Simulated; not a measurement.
# Magnetic order in a calculation of FeSb₂

FeSb₂ (space group Pnn2, No. 34). Collinear spins, LDA. Red arrows stand for moments up, blue ones for moments down; the arrows' direction in space is only a way to draw them. Other atoms are drawn small. Thin lines mark a cell that repeats in the calculation.

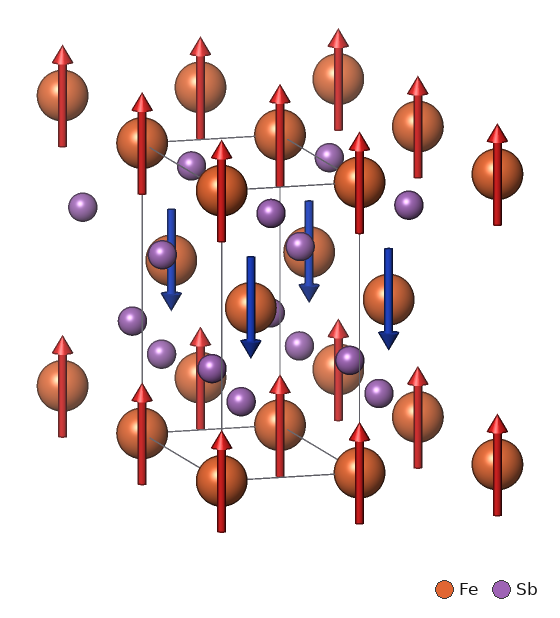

The Fe atoms carry 0.69 μB each, as the program attributes them to the atoms. Counted once each, as many moments point up as down, so the order is antiferromagnetic; the picture shows some atoms more than once. Seen from any one Fe atom, both Fe at 3.20 Å are parallel; all eight Fe at 4.66 Å are antiparallel; both Fe at 5.83 Å are parallel. Whether this order is the lowest in energy takes runs of other orders to tell.

The run (SCF, LDA, spin-polarised, FeSb2, 6 atoms, k-mesh 8×8×14, cutoff 420 eV) took 3.4 min on 4 threads of Arm Neoverse V2, shared host.
